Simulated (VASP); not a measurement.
# LaS: cell size against the level of theory

How close do the usual functionals, with and without dispersion, come to the cell of LaS? The levels: PBEsol, LDA, PBE, r2SCAN and PBEsol + D3(BJ). The start is a cell from a database of measured crystal structures.

Program: VASP 6.6.1. Level of theory: PBEsol; plane waves and PAW (La, S), in the first sound run; inputs show where later runs differ. Results are calculated unless marked as measured.

Experimental background.

“Elastic constants and high-pressure structural transitions in lanthanum monochalcogenides from experiment and theory” (2007, arxiv:cond-mat/0701778) reports for LaS, NaCl type (B1), by synchrotron x-ray diffraction (LaS powder): lattice constant a (cubic lattice constant at ambient pressure) 5.852 Å.

This is a report of a sequence of runs, with most program output left out.

## (1) The structure

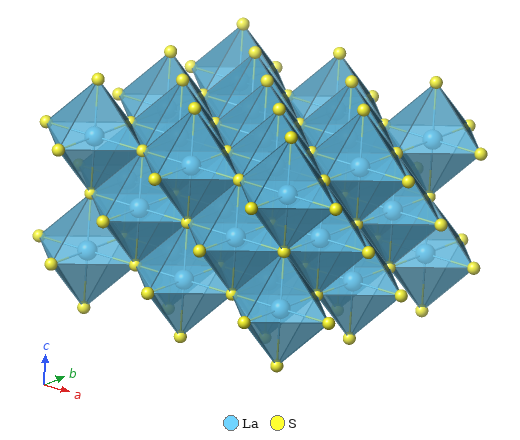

The starting structure, seen from a free direction (lanthanum blue, sulfur yellow). 2×2×1 cells are drawn. This picture shows the conventional cell, with its axes. Some periodic images of atoms are drawn too.

Coordinates:

```cif
data_structure
_symmetry_space_group_name_H-M 'P 1'
_symmetry_Int_Tables_number 1
_cell_length_a 4.1394
_cell_length_b 4.1394
_cell_length_c 4.1394
_cell_angle_alpha 60.000
_cell_angle_beta 60.000
_cell_angle_gamma 60.000
_cell_volume 50.15
loop_
_atom_site_label
_atom_site_type_symbol
_atom_site_fract_x
_atom_site_fract_y
_atom_site_fract_z
_atom_site_occupancy
La1 La 0.00000 0.00000 0.00000 1
S2 S 0.50000 0.50000 0.50000 1
```

## (2) Relaxation with PBEsol

The start need not lie at this functional's minimum. ISIF = 3 frees volume, shape and positions, and EDIFFG sets the threshold on forces and stress at which the search stops. PBEsol restores the gradient expansion of exchange and is tuned for the cells of solids.

The input, INCAR:

```
SYSTEM = LaS
PREC = Accurate
ENCUT = 520
EDIFF = 1E-06
NELM = 100
ISMEAR = -1
SIGMA = 0.05
LREAL = .FALSE.
ALGO = Normal
GGA = PS
NBANDS = 14
LASPH = .TRUE.
LORBIT = 11
LWAVE = .FALSE.
LCHARG = .FALSE.
KPAR = 2
IBRION = 2
NSW = 60
ISIF = 3
EDIFFG = -0.01
```

The input, POSCAR:

```
LaS
1.0
    0.0000000000      2.9270000000      2.9270000000
    2.9270000000      0.0000000000      2.9270000000
    2.9270000000      2.9270000000      0.0000000000
La S
1 1
Direct
    0.0000000000      0.0000000000      0.0000000000
    0.5000000000      0.5000000000      0.5000000000
```

The input, KPOINTS:

```
Automatic mesh
0
Gamma
7 7 7
0 0 0
```

The projector-augmented-wave data sets are La and S (PBE family, release 64).

On the command line:

```console
$ mpirun -np 2 vasp_std
```

Wall time 15 s (2 MPI ranks of Intel Xeon 6975P-C (Granite Rapids), shared host); peak memory 0.36 GiB.

This run has no spin polarisation. Its electron count is odd, so without a moment it is a metal by construction. The k-mesh is coarse for a metal. The PAW data sets were made with PBE, which is usual practice but a small mismatch for other functionals. The run keeps the 48 symmetry operations of its start, so it cannot find a distortion of lower symmetry.

Step by step:

| step | energy less that of the first step (eV) | largest force (eV/Å) | pressure (GPa) | volume (Å³) |
| --- | --- | --- | --- | --- |
| 1 | 0.0000 | 0.0000 | -2.13 | 50.15 |
| 2 | -0.0006 | 0.0000 | 2.25 | 47.77 |
| 3 | -0.0084 | 0.0000 | -0.01 | 48.92 |

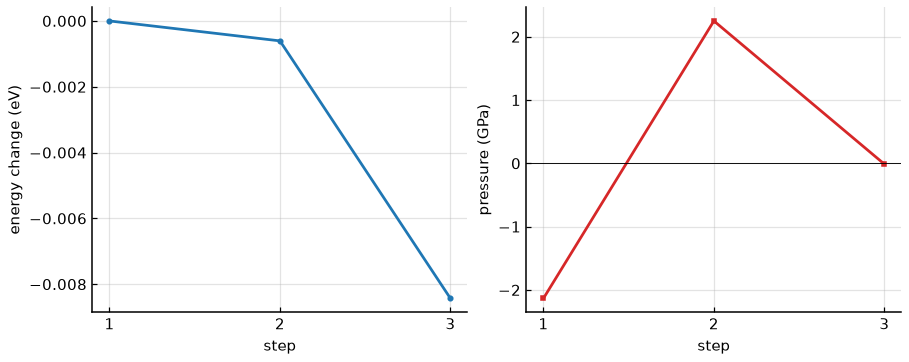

Energy and pressure along the relaxation.

| conventional cell, symmetrised | before | after | change |
| --- | --- | --- | --- |
| a (Å) | 5.854 | 5.805 | -0.8 % |
| b (Å) | 5.854 | 5.805 | -0.8 % |
| c (Å) | 5.854 | 5.805 | -0.8 % |
| volume (Å³/atom) | 25.08 | 24.46 | -2.5 % |

The relaxed structure:

```xyz
2
Lattice="0.0000 2.9027 2.9027 2.9027 0.0000 2.9027 2.9027 2.9027 0.0000" Properties=species:S:1:pos:R:3 pbc="T T T"
La    0.0000    0.0000    0.0000
S     2.9027    2.9027    2.9027
```

Numbers from this step:

```
electrons                       : 17
bands                           : 14
irreducible k-points            : 20
symmetry operations             : 48
free energy (TOTEN)             : -14.19 eV
energy at zero smearing         : -14.19 eV
Fermi energy                    : 9.112 eV
pressure                        : -0.01281 GPa
metallic                        : yes
SCF cycles over all ionic steps : 35
```

It ends with forces that vanish by symmetry and a pressure of -0.01 GPa. The volume lies -2.5 % from that of the database's start, which holds the thermal and zero-point expansion of its experiment. The conventional cell has a = 5.805 Å.

## (3) Relaxation with LDA

This step: LDA; plane waves and PAW (La, S) (VASP 6.6.1).

LDA, the lowest rung, knows the local density alone.

INCAR: that of step 2 with these lines changed.

```diff
@@ -9,3 +9,3 @@
 ALGO = Normal
-GGA = PS
+GGA = CA
 NBANDS = 14
```

POSCAR is that of step 2.

KPOINTS is that of step 2.

On the command line:

```console
$ mpirun -np 2 vasp_std
```

It took 9.6 s on 2 MPI ranks; peak memory 0.33 GiB.

The PAW data sets were made with PBE, though LDA sets exist; this is a small mismatch.

Step by step:

| step | energy less that of the first step (eV) | largest force (eV/Å) | pressure (GPa) | volume (Å³) |
| --- | --- | --- | --- | --- |
| 1 | 0.0000 | 0.0000 | -3.60 | 50.15 |
| 2 | 0.0009 | 0.0000 | 4.30 | 46.17 |
| 3 | -0.0240 | 0.0000 | -0.03 | 48.12 |

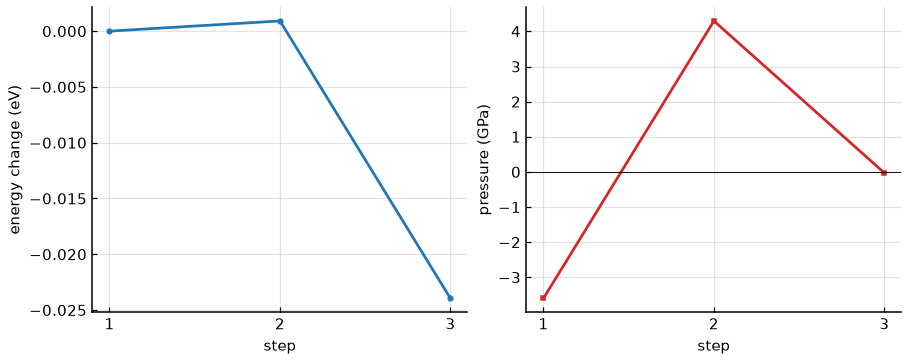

Energy and pressure along the relaxation.

| conventional cell, symmetrised | before | after | change |
| --- | --- | --- | --- |
| a (Å) | 5.854 | 5.774 | -1.4 % |
| b (Å) | 5.854 | 5.774 | -1.4 % |
| c (Å) | 5.854 | 5.774 | -1.4 % |
| volume (Å³/atom) | 25.08 | 24.06 | -4.1 % |

Final coordinates:

```cif
data_structure
_symmetry_space_group_name_H-M 'P 1'
_symmetry_Int_Tables_number 1
_cell_length_a 4.0826
_cell_length_b 4.0826
_cell_length_c 4.0826
_cell_angle_alpha 60.000
_cell_angle_beta 60.000
_cell_angle_gamma 60.000
_cell_volume 48.12
loop_
_atom_site_label
_atom_site_type_symbol
_atom_site_fract_x
_atom_site_fract_y
_atom_site_fract_z
_atom_site_occupancy
La1 La 0.00000 0.00000 0.00000 1
S2 S 0.50000 0.50000 0.50000 1
```

This step gave:

```
free energy (TOTEN)             : -14.84 eV
energy at zero smearing         : -14.84 eV
Fermi energy                    : 9.139 eV
pressure                        : -0.02958 GPa
SCF cycles over all ionic steps : 30
```

It ends at 24.06 Å³/atom, -4.1 % from the start, with -0.03 GPa left. The conventional cell has a = 5.774 Å.

## (4) Relaxation with PBE

This step: PBE; plane waves and PAW (La, S) (VASP 6.6.1).

PBE, the usual starting point, adds the gradient of the density.

INCAR: that of step 3 with these lines changed.

```diff
@@ -9,3 +9,3 @@
 ALGO = Normal
-GGA = CA
+GGA = PE
 NBANDS = 14
```

POSCAR is that of step 3.

KPOINTS is that of step 3.

On the command line:

```console
$ mpirun -np 2 vasp_std
```

It took 13 s on 2 MPI ranks; peak memory 0.36 GiB.

Relaxation path:

| step | energy less that of the first step (eV) | largest force (eV/Å) | pressure (GPa) | volume (Å³) |
| --- | --- | --- | --- | --- |
| 1 | 0.0000 | 0.0000 | 1.10 | 50.15 |
| 2 | -0.0006 | 0.0000 | -0.90 | 51.42 |
| 3 | -0.0023 | 0.0000 | 0.00 | 50.82 |

| conventional cell, symmetrised | before | after | change |
| --- | --- | --- | --- |
| a (Å) | 5.854 | 5.880 | +0.4 % |
| b (Å) | 5.854 | 5.880 | +0.4 % |
| c (Å) | 5.854 | 5.880 | +0.4 % |
| volume (Å³/atom) | 25.08 | 25.41 | +1.3 % |

Final coordinates:

```xyz
2
Lattice="0.0000 2.9400 2.9400 2.9400 0.0000 2.9400 2.9400 2.9400 0.0000" Properties=species:S:1:pos:R:3 pbc="T T T"
La    0.0000    0.0000    0.0000
S     2.9400    2.9400    2.9400
```

It ends at 25.41 Å³/atom, +1.3 % from the start, with 0.00 GPa left. The conventional cell has a = 5.880 Å.

## (5) Relaxation with r2SCAN

This step: r2SCAN; plane waves and PAW (La, S) (VASP 6.6.1).

r2SCAN adds the kinetic-energy density, costs more than a GGA and is run with LASPH.

INCAR: that of step 4 with these lines changed.

```diff
@@ -9,5 +9,5 @@
 ALGO = Normal
-GGA = PE
+METAGGA = R2SCAN
+LASPH = .TRUE.
 NBANDS = 14
-LASPH = .TRUE.
 LORBIT = 11
```

POSCAR is that of step 4.

KPOINTS is that of step 4.

On the command line:

```console
$ mpirun -np 2 vasp_std
```

Wall time 37 s (2 MPI ranks); peak memory 0.38 GiB; 73 s of CPU time.

The steps of the relaxation:

| step | energy less that of the first step (eV) | largest force (eV/Å) | pressure (GPa) | volume (Å³) |
| --- | --- | --- | --- | --- |
| 1 | 0.0000 | 0.0000 | 1.37 | 50.15 |
| 2 | -0.0003 | 0.0000 | -1.22 | 51.72 |
| 3 | -0.0033 | 0.0000 | -0.02 | 50.95 |

| conventional cell, symmetrised | before | after | change |
| --- | --- | --- | --- |
| a (Å) | 5.854 | 5.885 | +0.5 % |
| b (Å) | 5.854 | 5.885 | +0.5 % |
| c (Å) | 5.854 | 5.885 | +0.5 % |
| volume (Å³/atom) | 25.08 | 25.47 | +1.6 % |

The relaxed structure:

```xyz
2
Lattice="0.0000 2.9424 2.9424 2.9424 0.0000 2.9424 2.9424 2.9424 0.0000" Properties=species:S:1:pos:R:3 pbc="T T T"
La    0.0000    0.0000    0.0000
S     2.9424    2.9424    2.9424
```

It ends at 25.47 Å³/atom, +1.6 % from the start, with -0.02 GPa left. The conventional cell has a = 5.885 Å.

## (6) Relaxation with PBEsol + D3(BJ)

This step: PBEsol with D3(BJ); plane waves and PAW (La, S) (VASP 6.6.1).

A dispersion term adds the long-range attraction that semilocal functionals lack. D3 with Becke-Johnson damping keeps a finite attraction at short range.

INCAR: that of step 5 with these lines changed.

```diff
@@ -9,5 +9,6 @@
 ALGO = Normal
-METAGGA = R2SCAN
+GGA = PS
+IVDW = 12
+NBANDS = 14
 LASPH = .TRUE.
-NBANDS = 14
 LORBIT = 11
```

POSCAR is that of step 5.

KPOINTS is that of step 5.

On the command line:

```console
$ mpirun -np 2 vasp_std
```

Wall time 16 s (2 MPI ranks); peak memory 0.39 GiB; 32 s of CPU time.

It ends at 23.66 Å³/atom, -5.6 % from the start, with -0.06 GPa left. The conventional cell has a = 5.742 Å. Against plain PBEsol, the dispersion term moves a by -1.1 %.

## (7) The cells as a table

This step: relaxed cells at several levels; plane waves and PAW (VASP 6.6.1).

This step runs nothing: it gathers the runs above.

Lengths are those of the conventional cell; cost is the wall time of each run, as given at its step, times its ranks, without the set-up around it. Results by level, by row:

| level | volume (Å³/atom) | change from the start (%) | a (Å) | cost (core minutes) |
| --- | --- | --- | --- | --- |
| PBEsol | 24.46 | -2.5 | 5.805 | 0.507 |
| LDA | 24.06 | -4.1 | 5.774 | 0.32 |
| PBE | 25.41 | 1.3 | 5.88 | 0.427 |
| r2SCAN | 25.47 | 1.6 | 5.885 | 1.23 |
| PBEsol + D3(BJ) | 23.66 | -5.6 | 5.742 | 0.547 |

## (8) What came out

| Quantity | Value |
| --- | --- |
| volume, PBEsol | 24.46 Å³/atom |
| volume, LDA | 24.06 Å³/atom |
| volume, PBE | 25.41 Å³/atom |
| volume, r2SCAN | 25.47 Å³/atom |
| volume, PBEsol + D3(BJ) | 23.66 Å³/atom |

**Reading.** For LaS the levels give volumes between 23.66 Å³/atom (PBEsol + D3(BJ)) and 25.47 Å³/atom (r2SCAN), a spread of 7.7 %, while the cost of the finished runs spans a factor of 3.9. Within 1 % of experiment on every length: PBEsol, PBE and r2SCAN. The nearest, PBE, is among the cheap ones. Thermal and zero-point expansion, often some tenths of a per cent in length, bear on this order: with the measured lengths lowered by an assumed 0.4 % the nearest becomes PBEsol. The costs hold the number of ionic steps as well as the price of the functional. Adding D3(BJ) to PBEsol changes the volume by -3.2 % (a by -1.1 %). Within 0.02 Å all end in space group Fm-3m; the runs can't lower the symmetry of the start. The k-sampling is coarse for a metal, so the Fermi level, pressures and the shape of the cell carry errors. Each is a single relaxation on the plane waves of the start cell, so larger changes of volume carry a basis-set error that was not tested here.

Calculation against experiment:

| quantity | measured | PBEsol | LDA | PBE | r2SCAN | PBEsol + D3(BJ) |
| --- | --- | --- | --- | --- | --- | --- |
| lattice constant a (Å) | 5.852 | 5.805 (-0.8 %) | 5.774 (-1.3 %) | 5.880 (+0.5 %) | 5.885 (+0.6 %) | 5.742 (-1.9 %) |

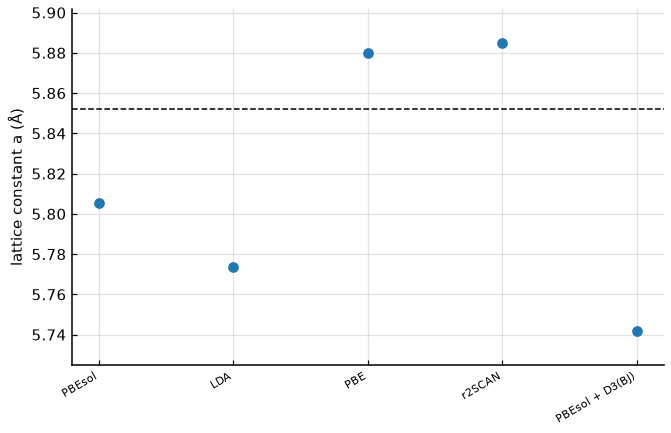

The lattice constant a by level; the dashed line is the measured value.

Measured values from arxiv:cond-mat/0701778 (2007).

Verdict: For the lattice constant a, of the levels listed nearest comes PBE (+0.5 %, good agreement) and farthest PBEsol + D3(BJ) (-1.9 %, a clear miss). The grades are ours: good and fair within 0.7 and 1.5 % for the lattice constant a. Zero-point motion and thermal expansion are not in the computed lattice constants.

[Lines on the potential files, build, host, timing and source positions are cut from VASP's logs without a mark.]

[Logs are printed without paths, hosts, clocks, repeated set-up lines and the standing remarks that a program may print on its own settings, such as how far it seeks lower states.]

[Hosts, paths, dates, database ids (printed as entryN), source tags and the programs' standing remarks are cut or masked in the printed files.]

[A measured line is paired with the nearest computed mode of its activity, which favours agreement.]

[In band tables of VASP the shares of atoms and orbitals are scaled to a sum of 1 inside the atoms' spheres.]
